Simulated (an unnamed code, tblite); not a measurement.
# The cluster VO3: charged states by level of theory

Aim: the energy of removing and adding an electron for the cluster VO3, by energy differences, and how well orbital energies stand in for it.

The runs use the unnamed code, Gaussian basis; as each input shows.

Plan: charge +1 singlet, at the geometry of the doublet (PBE0-D4/def2-TZVP, PBE-D4/def2-TZVP, r2SCAN-D4/def2-TZVP, CCSD(T)/def2-TZVPP); charge +1 singlet, relaxed (PBE0-D4/def2-TZVP, PBE-D4/def2-TZVP); charge -1 singlet, at the geometry of the doublet (PBE0-D4/def2-TZVPD, PBE-D4/def2-TZVPD, r2SCAN-D4/def2-TZVPD); charge +1 triplet, at the geometry of the doublet (PBE0-D4/def2-TZVP, PBE-D4/def2-TZVP, r2SCAN-D4/def2-TZVP); charge -1 triplet, at the geometry of the doublet (PBE0-D4/def2-TZVPD, PBE-D4/def2-TZVPD, r2SCAN-D4/def2-TZVPD); the starting doublet's energies come from earlier runs.

### 1 The geometry

The doublet was relaxed beforehand with PBE0-D4/def2-TZVP. At that level it is the lowest of the isomers that a small search found.

4 atoms, charge 0, spin multiplicity 2.

Atoms are counted from 1 here; the program's logs count them from 0.

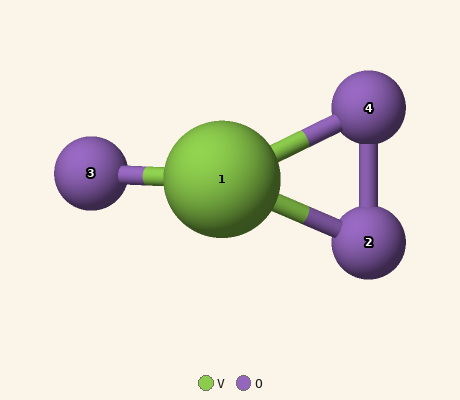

The structure; vanadium green, oxygen purple; atoms are numbered from 1 in the order of the file.

No spin-orbit coupling is included.

### 2 Charge +1 singlet at the fixed geometry, first pass, PBE0-D4/def2-SVP

File in.yaml:

```yaml
crystal:
  periodic: [false, false, false]
  atoms:
    - {symbol: V, position_ang: [-0.408363, -0.232909, 0.427982]}
    - {symbol: O, position_ang: [1.179862, -0.491861, -0.353133]}
    - {symbol: O, position_ang: [-1.803418, -0.081065, -0.287384]}
    - {symbol: O, position_ang: [1.031919, 0.805835, 0.212545]}
basis:
  gaussian: {orbitals: def2-SVP}
total_charge: 1
hamiltonian: {xc: pbe0, dispersion: d4}
output: {orbitals: {seedname: orbitals}}
```

Run with:

```sh
dft run in.yaml --threads 4 --pin off --events-out ev --progress --plain --max-ram 3916MiB
```

Standard output:

```text
Functional definition: PBE0
  name "PBE0"
  cite "Adamo & Barone, J. Chem. Phys. 110, 6158 (1999) doi:10.1063/1.478522"
  cite "Perdew, Burke & Ernzerhof, Phys. Rev. Lett. 77, 3865 (1996) doi:10.1103/PhysRevLett.77.3865"
  parent pbe
  parameter a = 0.25
  parameter kappa = 0.804
  parameter beta = 0.06672455060314922
  exchange = (1 - a)*pbe_x(kappa = kappa, mu = beta*pi^2/3) + a*exact_x
  correlation = pbe_c(beta = beta)
739 factors; integrals over basis functions are off by at most 8.7e-4 eV
mean field evaluation 1: about -31764.5656 eV, gradient 1.2e2 eV
mean field evaluation 2: about -31219.8414 eV, gradient 4.3e2 eV
mean field evaluation 4: about -31788.7310 eV, gradient 7.3e1 eV
mean field evaluation 8: about -31793.8553 eV, gradient 4.2e1 eV
mean field -31796.89661793 eV, -1168.5143979983 hartree, gradient 2.2e-5 eV, S^2 0.000000; 0 other end points of the search recorded, 0 dependent functions left out
reference -31796.89668307 eV, -1168.5144003922 hartree; 23, 23 occupied and 50, 50 virtual orbitals, 739 factors
Total energy: -31796.94903371 eV, -1168.5163242428 hartree
```

Run time: 0.85 s. Hardware: 4 threads of Arm Neoverse V2, shared host.

HOMO -15.45 eV, LUMO -11.89 eV.

### 3 Charge +1 singlet at the fixed geometry, PBE0-D4/def2-TZVP

start.molden holds the orbitals of an earlier run on this state, given as this run's starting guess.

in.yaml, as its differences from that of step 2:

```diff
@@ -8,5 +8,6 @@
 basis:
-  gaussian: {orbitals: def2-SVP}
+  gaussian: {orbitals: def2-TZVP, initial_orbitals: start.molden}
 total_charge: 1
 hamiltonian: {xc: pbe0, dispersion: d4}
+scf: {omitted_lower_state_checks: [starts]}
 output: {orbitals: {seedname: orbitals}}
```

Launched as before.

Standard output:

```text
Functional definition: PBE0
  name "PBE0"
  cite "Adamo & Barone, J. Chem. Phys. 110, 6158 (1999) doi:10.1063/1.478522"
  cite "Perdew, Burke & Ernzerhof, Phys. Rev. Lett. 77, 3865 (1996) doi:10.1103/PhysRevLett.77.3865"
  parent pbe
  parameter a = 0.25
  parameter kappa = 0.804
  parameter beta = 0.06672455060314922
  exchange = (1 - a)*pbe_x(kappa = kappa, mu = beta*pi^2/3) + a*exact_x
  correlation = pbe_c(beta = beta)
these checks for a lower state are left out or cut short: starts
960 factors; their error is unknown
mean field evaluation 1: about -31804.2164 eV, gradient 1.7e2 eV
mean field evaluation 2: about -31807.9170 eV, gradient 4.2e0 eV
mean field evaluation 4: about -31808.0444 eV, gradient 2.5e-1 eV
mean field evaluation 8: about -31808.0445 eV, gradient 2.0e-5 eV
mean field -31808.04448975 eV, -1168.9240747315 hartree, gradient 2.0e-5 eV, S^2 0.000000; 0 other end points of the search recorded, 0 dependent functions left out
reference -31808.04451712 eV, -1168.9240757373 hartree; 23, 23 occupied and 115, 115 virtual orbitals, 960 factors
Total energy: -31808.09686776 eV, -1168.9259995879 hartree
Checks for a lower state left out: starts
```

Run time: 1.3 s. Hardware: 4 threads of Arm Neoverse V2, shared host.

From the report: HOMO -15.25 eV, LUMO -11.64 eV.

### 4 Charge +1 singlet at the fixed geometry, PBE-D4/def2-TZVP

in.yaml, as its differences from that of step 3:

```diff
@@ -10,3 +10,3 @@
 total_charge: 1
-hamiltonian: {xc: pbe0, dispersion: d4}
+hamiltonian: {xc: pbe, dispersion: d4}
 scf: {omitted_lower_state_checks: [starts]}
```

The command is unchanged.

Standard output:

```text
Functional definition: PBE
  name "PBE"
  cite "Perdew, Burke & Ernzerhof, Phys. Rev. Lett. 77, 3865 (1996) doi:10.1103/PhysRevLett.77.3865"
  parent pbe
  parameter kappa = 0.804
  parameter beta = 0.06672455060314922
  exchange = pbe_x(kappa = kappa, mu = beta*pi^2/3)
  correlation = pbe_c(beta = beta)
these checks for a lower state are left out or cut short: starts
887 factors; their error is unknown
mean field evaluation 1: about -31809.9126 eV, gradient 1.2e1 eV
mean field evaluation 2: about -31810.1007 eV, gradient 3.9e-1 eV
mean field evaluation 4: about -31810.0942 eV, gradient 2.2e-1 eV
mean field -31810.09425177 eV, -1168.9994020961 hartree, gradient 4.6e-5 eV, S^2 0.000000; 0 other end points of the search recorded, 0 dependent functions left out
reference -31810.09428961 eV, -1168.9994034869 hartree; 23, 23 occupied and 115, 115 virtual orbitals, 887 factors
Total energy: -31810.15719143 eV, -1169.0017150862 hartree
Checks for a lower state left out: starts
```

Wall time 0.9 s (4 threads of Arm Neoverse V2, shared host).

Report: HOMO -13.73 eV, LUMO -12.94 eV.

### 5 Charge +1 singlet at the fixed geometry, r2SCAN-D4/def2-TZVP

in.yaml, as its differences from that of step 4:

```diff
@@ -10,3 +10,3 @@
 total_charge: 1
-hamiltonian: {xc: pbe, dispersion: d4}
+hamiltonian: {xc: r2scan, dispersion: d4}
 scf: {omitted_lower_state_checks: [starts]}
```

Launched as before.

Standard output:

```text
Functional definition: r2SCAN
  name "r2SCAN"
  cite "Furness, Kaplan, Ning, Perdew & Sun, J. Phys. Chem. Lett. 11, 8208 (2020) doi:10.1021/acs.jpclett.0c02405"
  cite "Furness, Kaplan, Ning, Perdew & Sun, J. Phys. Chem. Lett. 11, 9248 (2020) doi:10.1021/acs.jpclett.0c03077"
  parent r2scan
  parameter k0 = 0.174
  parameter k1 = 0.065
  parameter a1 = 4.9479
  exchange = r2scan_x(k0 = k0, k1 = k1, a1 = a1)
  correlation = r2scan_c
these checks for a lower state are left out or cut short: starts
887 factors; their error is unknown
mean field evaluation 1: about -31817.7487 eV, gradient 6.7e0 eV
mean field evaluation 2: about -31817.8252 eV, gradient 1.6e-1 eV
mean field evaluation 4: about -31817.8199 eV, gradient 2.5e-4 eV
mean field -31817.81990367 eV, -1169.2833145669 hartree, gradient 2.3e-5 eV, S^2 0.000000; 0 other end points of the search recorded, 0 dependent functions left out
reference -31817.81991429 eV, -1169.2833149572 hartree; 23, 23 occupied and 115, 115 virtual orbitals, 887 factors
Total energy: -31817.83348871 eV, -1169.2838138078 hartree
Checks for a lower state left out: starts
```

It took 1.9 s on 4 threads of Arm Neoverse V2, shared host.

Report: HOMO -14.02 eV, LUMO -12.81 eV.

### 6 Charge +1 singlet at the fixed geometry, CCSD(T)/def2-TZVPP

in.yaml, as its differences from that of step 5:

```diff
@@ -8,5 +8,5 @@
 basis:
-  gaussian: {orbitals: def2-TZVP, initial_orbitals: start.molden}
+  gaussian: {orbitals: def2-TZVPP, initial_orbitals: start.molden}
 total_charge: 1
-hamiltonian: {xc: r2scan, dispersion: d4}
+correlation: {method: ccsd_t}
 scf: {omitted_lower_state_checks: [starts]}
```

Launched as before.

Standard output, shortened:

```text
Functional definition: HF
  name "HF"
  cite "Fock, Z. Phys. 61, 126 (1930) doi:10.1007/BF01340294"
  parent pbe
[...]
1075 factors; integrals over basis functions are off by at most 7.3e-4 eV
[...]
mean field -31756.03487241 eV, -1167.0127565476 hartree, gradient 2.2e-6 eV, S^2 0.000000; 0 other end points of the search recorded, 0 dependent functions left out; unrestricted orbitals would lower it
[...]
unrestricted determinant -31759.68402753 eV, -1167.1468605245 hartree, S^2 1.8376
8 core orbitals not correlated: weight in the atoms' cores, before any rotation towards them, 1.000 or more for the frozen orbitals, at most 0.000 for the correlated occupied ones
reference -31756.03487241 eV, -1167.0127565476 hartree; 15, 15 occupied and 134, 134 virtual orbitals, 1075 factors
second order -37.90620493 eV of doubles, -0.00000000 eV of singles
cycle   1  -28.96879241 eV  change     8.9e0 eV  update   5.5e-1
[...]
cycle  23  -34.36230196 eV  change   -8.0e-6 eV  update   7.0e-6
perturbative correction -2.85726811 eV, -0.1050026663 hartree
WARN: the results are in doubt because among natural orbitals full CI differs from the method by -0.136 eV
Total energy: -31793.25444248 eV, -1168.3805505193 hartree
In doubt: among natural orbitals full CI differs from the method by -0.136 eV
Checks for a lower state left out: starts
```

It took 58 s on 4 threads of Arm Neoverse V2, shared host; peak memory 1.3 GiB.

From the report: Hartree-Fock HOMO -19.75 eV, LUMO -7.88 eV; T1 0.062. Doubts: state flagged by the program, large T1 diagnostic, restricted state is unstable towards broken spin symmetry.

### 7 Vertical ionisation energy

Charged state less starting state, doublet to singlet; the starting state's energies are those of its earlier runs.

| level | vertical ionisation energy (eV) | time |
| --- | --- | --- |
| HF/def2-TZVPP† | +11.61 |  |
| PBE-D4/def2-TZVP | +9.07 | 2.6 s |
| r2SCAN-D4/def2-TZVP | +9.38 | 6.5 s |
| PBE0-D4/def2-TZVP | +9.85 | 4.2 s |
| MP2/def2-TZVPP† | +5.86 |  |
| CCSD/def2-TZVPP† | +9.82 |  |
| CCSD(T)/def2-TZVPP† | +9.08 | 3.4 min |

Times add the two runs; a level without a time comes out of a correlated run. † marks a level with a doubtful state (flagged, unstable, out of aufbau order, or strongly spin-contaminated); such levels are left out of the summary. CCSD(T)/def2-TZVPP is no safe reference here (large T1 diagnostic, restricted state is unstable towards broken spin symmetry, spin contamination, state flagged by the program).

Beside −ε(HOMO) of the starting state (over both spins):

| level | −ε(HOMO) (eV) | by difference (eV) | mismatch (eV) |
| --- | --- | --- | --- |
| PBE-D4/def2-TZVP | 5.17 | 9.07 | -3.90 |
| r2SCAN-D4/def2-TZVP | 5.84 | 9.38 | -3.54 |
| PBE0-D4/def2-TZVP | 7.39 | 9.85 | -2.46 |

### 8 Relaxing the charge +1 singlet

in.yaml, as its differences from that of step 6:

```diff
@@ -8,6 +8,7 @@
 basis:
-  gaussian: {orbitals: def2-TZVPP, initial_orbitals: start.molden}
+  gaussian: {orbitals: def2-TZVP}
 total_charge: 1
-correlation: {method: ccsd_t}
-scf: {omitted_lower_state_checks: [starts]}
+hamiltonian: {xc: pbe0, dispersion: d4}
+scf: {lower_state_search: "off"}
 output: {orbitals: {seedname: orbitals}}
+relax: {f_tol: 0.02, max_steps: 100}
```

Same command.

Standard output, shortened:

```text
Functional definition: PBE0
  name "PBE0"
  cite "Adamo & Barone, J. Chem. Phys. 110, 6158 (1999) doi:10.1063/1.478522"
  cite "Perdew, Burke & Ernzerhof, Phys. Rev. Lett. 77, 3865 (1996) doi:10.1103/PhysRevLett.77.3865"
  parent pbe
[...]
960 factors; their error is unknown
[...]
mean field -31808.04448903 eV, -1168.9240747050 hartree, gradient 1.5e-6 eV, S^2 0.000000; 0 other end points of the search recorded, 0 dependent functions left out
[...]
reference -31808.04451640 eV, -1168.9240757109 hartree; 23, 23 occupied and 115, 115 virtual orbitals, 960 factors
relax step   1: F+E_penalty+E_count = -31808.09683968 eV  Δ(F+E_penalty+E_count) = +0.000e0 eV  max|allowed force component| = 2.718e0 eV/Å  Δτ_max = 0.0000 Å  (40 SCF iters, accepted)
[...]
relax step   5: F+E_penalty+E_count = -31808.44464411 eV  Δ(F+E_penalty+E_count) = -4.477e-3 eV  max|allowed force component| = 8.266e-2 eV/Å  Δτ_max = 0.0118 Å  (27 SCF iters, accepted)
[...]
relax step   6: F+E_penalty+E_count = -31808.44548257 eV  Δ(F+E_penalty+E_count) = -8.385e-4 eV  max|allowed force component| = 1.556e-2 eV/Å  Δτ_max = 0.0099 Å  (27 SCF iters, accepted)
Total energy: -31808.44550798 eV, -1168.9388118794 hartree
Atom 0 at    -0.392845    -0.283676     0.548090 Å, force     0.005795     0.007531    -0.015563 eV/Å
Atom 1 at     1.072714    -0.468501    -0.379152 Å, force    -0.004496    -0.003399     0.003701 eV/Å
Atom 2 at    -1.608933    -0.036748    -0.337628 Å, force     0.003657    -0.002704     0.007208 eV/Å
Atom 3 at     0.929063     0.788924     0.168700 Å, force    -0.004956    -0.001429     0.004655 eV/Å
Dipole moment:    -0.306387    -0.442617     0.935573 e Å
Checks for a lower state left out: stability, starts, cluster_reference, orbital_swaps, neighbouring_geometries, increment
```

Run time: 7 s. Hardware: 4 threads of Arm Neoverse V2, shared host.

Along the way: (the energy doesn't fall at every step)

| step | energy from step 1 (eV) | largest force component (eV/Å) |
| --- | --- | --- |
| 1 | 0.0000 | 2.7176 |
| 2 | -0.2025 | 1.4326 |
| 3 | -0.3433 | 0.3781 |
| 4 | -0.3353 | 1.2694 |
| 5 | -0.3478 | 0.0827 |
| 6 | -0.3486 | 0.0156 |

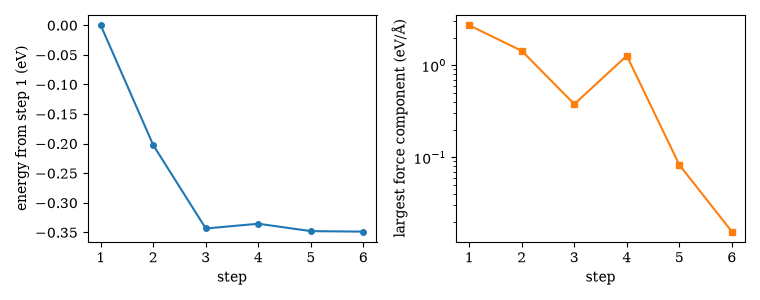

Energy and force, step by step.

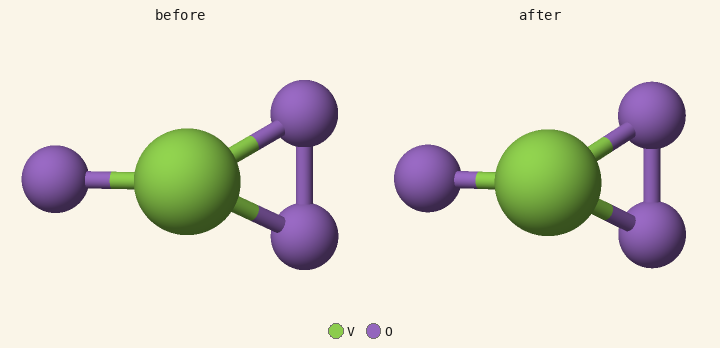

The geometry before (left) and after (right).

Distances of close pairs at the start and the end, largest changes first:

| bond | before (Å) | after (Å) | change (Å) |
| --- | --- | --- | --- |
| V1–O3 | 1.575 | 1.525 | -0.051 |
| V1–O4 | 1.789 | 1.744 | -0.045 |
| V1–O2 | 1.789 | 1.744 | -0.045 |
| O2–O4 | 1.423 | 1.379 | -0.044 |

### 9 Charge +1 singlet, PBE0-D4/def2-TZVP

File in.yaml:

```yaml
crystal:
  periodic: [false, false, false]
  atoms:
    - {symbol: V, position_ang: [-0.392845, -0.283676, 0.548090]}
    - {symbol: O, position_ang: [1.072714, -0.468501, -0.379152]}
    - {symbol: O, position_ang: [-1.608933, -0.036748, -0.337628]}
    - {symbol: O, position_ang: [0.929063, 0.788924, 0.168700]}
basis:
  gaussian: {orbitals: def2-TZVP, initial_orbitals: start.molden}
total_charge: 1
hamiltonian: {xc: pbe0, dispersion: d4}
scf: {omitted_lower_state_checks: [starts]}
output: {orbitals: {seedname: orbitals}}
```

Launched as before.

Standard output:

```text
Functional definition: PBE0
  name "PBE0"
  cite "Adamo & Barone, J. Chem. Phys. 110, 6158 (1999) doi:10.1063/1.478522"
  cite "Perdew, Burke & Ernzerhof, Phys. Rev. Lett. 77, 3865 (1996) doi:10.1103/PhysRevLett.77.3865"
  parent pbe
  parameter a = 0.25
  parameter kappa = 0.804
  parameter beta = 0.06672455060314922
  exchange = (1 - a)*pbe_x(kappa = kappa, mu = beta*pi^2/3) + a*exact_x
  correlation = pbe_c(beta = beta)
these checks for a lower state are left out or cut short: starts
960 factors; their error is unknown
mean field evaluation 1: about -31808.3073 eV, gradient 2.5e-1 eV
mean field evaluation 2: about -31808.3073 eV, gradient 5.4e-5 eV
mean field evaluation 4: about -31808.3915 eV, gradient 5.2e-5 eV
mean field -31808.39148986 eV, -1168.9368267503 hartree, gradient 5.9e-5 eV, S^2 0.000000; 0 other end points of the search recorded, 0 dependent functions left out
reference -31808.39151527 eV, -1168.9368276841 hartree; 23, 23 occupied and 115, 115 virtual orbitals, 960 factors
Total energy: -31808.44550665 eV, -1168.9388118305 hartree
Checks for a lower state left out: starts
```

It took 1.2 s on 4 threads of Arm Neoverse V2, shared host.

From the report: HOMO -14.80 eV, LUMO -11.21 eV.

### 10 Charge +1 singlet, PBE-D4/def2-TZVP

in.yaml, as its differences from that of step 9:

```diff
@@ -10,3 +10,3 @@
 total_charge: 1
-hamiltonian: {xc: pbe0, dispersion: d4}
+hamiltonian: {xc: pbe, dispersion: d4}
 scf: {omitted_lower_state_checks: [starts]}
```

The command is unchanged.

Standard output:

```text
Functional definition: PBE
  name "PBE"
  cite "Perdew, Burke & Ernzerhof, Phys. Rev. Lett. 77, 3865 (1996) doi:10.1103/PhysRevLett.77.3865"
  parent pbe
  parameter kappa = 0.804
  parameter beta = 0.06672455060314922
  exchange = pbe_x(kappa = kappa, mu = beta*pi^2/3)
  correlation = pbe_c(beta = beta)
these checks for a lower state are left out or cut short: starts
887 factors; their error is unknown
mean field evaluation 1: about -31810.0468 eV, gradient 1.2e1 eV
mean field evaluation 2: about -31810.2360 eV, gradient 4.3e-1 eV
mean field evaluation 4: about -31810.2269 eV, gradient 2.2e-1 eV
mean field -31810.22691712 eV, -1169.0042774578 hartree, gradient 4.6e-5 eV, S^2 0.000000; 0 other end points of the search recorded, 0 dependent functions left out
reference -31810.22695240 eV, -1169.0042787543 hartree; 23, 23 occupied and 115, 115 virtual orbitals, 887 factors
Total energy: -31810.29220815 eV, -1169.0066768592 hartree
Checks for a lower state left out: starts
```

Wall time 0.95 s (4 threads of Arm Neoverse V2, shared host).

From the report: HOMO -13.27 eV, LUMO -12.50 eV.

### 11 Adiabatic ionisation energy

Charged state less starting state, doublet to singlet; the starting state's energies are those of its earlier runs.

| level | adiabatic ionisation energy (eV) | time |
| --- | --- | --- |
| PBE-D4/def2-TZVP | +8.93 | 2.6 s |
| PBE0-D4/def2-TZVP | +9.50 | 4 s |

Times add the two runs; a level without a time comes out of a correlated run.

### 12 Charge -1 singlet at the fixed geometry, first pass, PBE0-D4/def2-SVP

File in.yaml:

```yaml
crystal:
  periodic: [false, false, false]
  atoms:
    - {symbol: V, position_ang: [-0.408363, -0.232909, 0.427982]}
    - {symbol: O, position_ang: [1.179862, -0.491861, -0.353133]}
    - {symbol: O, position_ang: [-1.803418, -0.081065, -0.287384]}
    - {symbol: O, position_ang: [1.031919, 0.805835, 0.212545]}
basis:
  gaussian: {orbitals: def2-SVP}
total_charge: -1
hamiltonian: {xc: pbe0, dispersion: d4}
output: {orbitals: {seedname: orbitals}}
```

Same command.

Standard output, shortened:

```text
Functional definition: PBE0
  name "PBE0"
  cite "Adamo & Barone, J. Chem. Phys. 110, 6158 (1999) doi:10.1063/1.478522"
  cite "Perdew, Burke & Ernzerhof, Phys. Rev. Lett. 77, 3865 (1996) doi:10.1103/PhysRevLett.77.3865"
  parent pbe
[...]
739 factors; integrals over basis functions are off by at most 8.7e-4 eV
[...]
mean field -31806.78958155 eV, -1168.8779577056 hartree, gradient 6.0e-5 eV, S^2 0.000000; 2 other end points of the search recorded, 0 dependent functions left out
reference -31806.78961323 eV, -1168.8779588699 hartree; 24, 24 occupied and 49, 49 virtual orbitals, 739 factors
Total energy: -31806.86359977 eV, -1168.8806778252 hartree
```

It took 1.1 s on 4 threads of Arm Neoverse V2, shared host.

From the report: HOMO 1.35 eV, LUMO 3.39 eV. Doubts: highest occupied level lies above zero.

### 13 Charge -1 singlet at the fixed geometry, PBE0-D4/def2-TZVPD

in.yaml, as its differences from that of step 12:

```diff
@@ -8,5 +8,6 @@
 basis:
-  gaussian: {orbitals: def2-SVP}
+  gaussian: {orbitals: def2-TZVPD, initial_orbitals: start.molden}
 total_charge: -1
 hamiltonian: {xc: pbe0, dispersion: d4}
+scf: {omitted_lower_state_checks: [starts]}
 output: {orbitals: {seedname: orbitals}}
```

Same command.

Standard output, shortened:

```text
Functional definition: PBE0
  name "PBE0"
  cite "Adamo & Barone, J. Chem. Phys. 110, 6158 (1999) doi:10.1063/1.478522"
  cite "Perdew, Burke & Ernzerhof, Phys. Rev. Lett. 77, 3865 (1996) doi:10.1103/PhysRevLett.77.3865"
  parent pbe
[...]
1059 factors; their error is unknown
[...]
mean field -31818.54145043 eV, -1169.3098309212 hartree, gradient 5.1e-5 eV, S^2 0.000000; 0 other end points of the search recorded, 0 dependent functions left out
reference -31818.54148443 eV, -1169.3098321708 hartree; 24, 24 occupied and 144, 144 virtual orbitals, 1059 factors
Total energy: -31818.61547097 eV, -1169.3125511261 hartree
Checks for a lower state left out: starts
```

Wall time 4.3 s (4 threads of Arm Neoverse V2, shared host).

HOMO 0.61 eV, LUMO 2.62 eV. Doubts: highest occupied level lies above zero.

### 14 Charge -1 singlet at the fixed geometry, PBE-D4/def2-TZVPD

in.yaml, as its differences from that of step 13:

```diff
@@ -10,3 +10,3 @@
 total_charge: -1
-hamiltonian: {xc: pbe0, dispersion: d4}
+hamiltonian: {xc: pbe, dispersion: d4}
 scf: {omitted_lower_state_checks: [starts]}
```

Same command.

Standard output:

```text
Functional definition: PBE
  name "PBE"
  cite "Perdew, Burke & Ernzerhof, Phys. Rev. Lett. 77, 3865 (1996) doi:10.1103/PhysRevLett.77.3865"
  parent pbe
  parameter kappa = 0.804
  parameter beta = 0.06672455060314922
  exchange = pbe_x(kappa = kappa, mu = beta*pi^2/3)
  correlation = pbe_c(beta = beta)
these checks for a lower state are left out or cut short: starts
1005 factors; their error is unknown
mean field evaluation 1: about -31819.5483 eV, gradient 1.2e1 eV
mean field evaluation 2: about -31819.8514 eV, gradient 5.4e-1 eV
mean field evaluation 4: about -31819.8482 eV, gradient 2.3e-1 eV
mean field evaluation 8: about -31819.8483 eV, gradient 1.5e-5 eV
mean field -31819.84828655 eV, -1169.3578562628 hartree, gradient 1.5e-5 eV, S^2 0.000000; 0 other end points of the search recorded, 0 dependent functions left out
reference -31819.84832918 eV, -1169.3578578295 hartree; 24, 24 occupied and 144, 144 virtual orbitals, 1005 factors
Total energy: -31819.93708595 eV, -1169.3611195808 hartree
Checks for a lower state left out: starts
```

Run time: 1.4 s. Hardware: 4 threads of Arm Neoverse V2, shared host.

Report: HOMO 1.68 eV, LUMO 1.47 eV. Doubts: highest occupied level lies above zero, an empty level lies below a filled one.

(Continued in part 2 of 2.)
